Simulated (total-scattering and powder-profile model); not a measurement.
# Lines and peaks in the powder pattern of BaCoO₃

BaCoO₃, hexagonal, space group P6₃/mmc (No. 194); a = 5.590 Å and c = 4.820 Å. The scan is simulated, not measured: kinematic lines for neutrons of 1.594 Å (nuclear scattering alone), an instrument's peak width, crystallites of 40 nm and a microstrain of 0.05 %, a background and counting noise; each point is the mean of two steps.

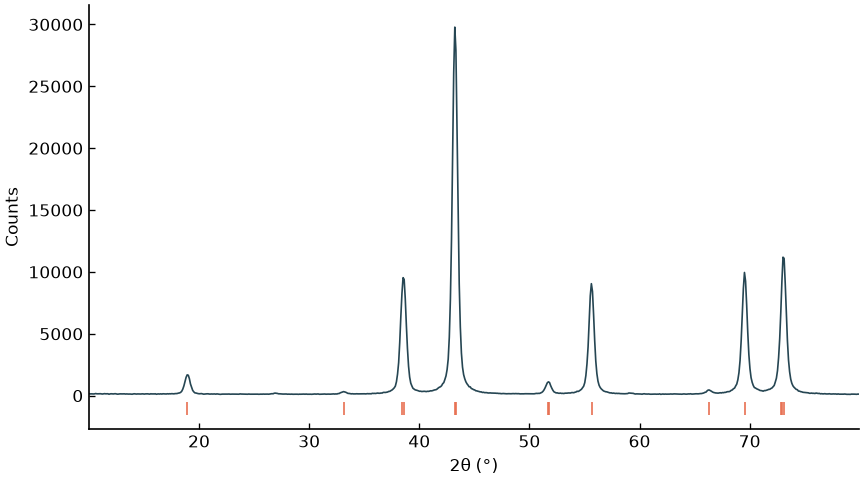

The ticks mark the lines that reach 0.4 % of the strongest. Of the seven that reach 3 % of the strongest, six form maxima of their own and one merges with a neighbour. The highest peak, at 43.24°, is (201) with d = 2.163 Å.
